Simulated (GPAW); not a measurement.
# RbBr: electron bands

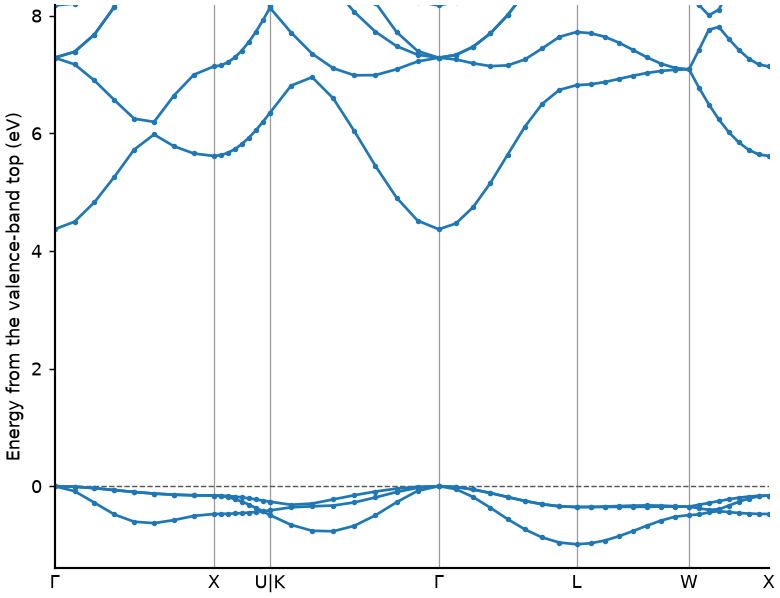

RbBr (space group Fm3̄m, No. 225); a = 6.854 Å. The bands below were calculated in GPAW with the PBE functional (a plane-wave cutoff of 450 eV). Dots are the computed points. Zero is the top of the valence band.

Both band edges lie at Γ on this path. The smallest gap on the path, 4.37 eV, is a vertical one to within 0.01 eV. The top valence bands (3 of them) reach down to −1.0 eV. PBE as a rule gives too small a gap, so the measured one is probably larger. Spin–orbit coupling isn't included.

Wall times in the study that this comes from, which may hold more runs than are used here (GPAW, PBE, RbBr, 2 atoms, cutoff 450 eV), all on 4 MPI ranks of Intel Xeon Platinum 8488C (Sapphire Rapids), shared host:

| run | k-mesh | wall time |
| --- | --- | --- |
| SCF | 6×6×6 | 6.4 s |
| bands | – | 8.4 s |

Each time is that of one step. Some steps read the files of earlier runs, which need not all be listed here.
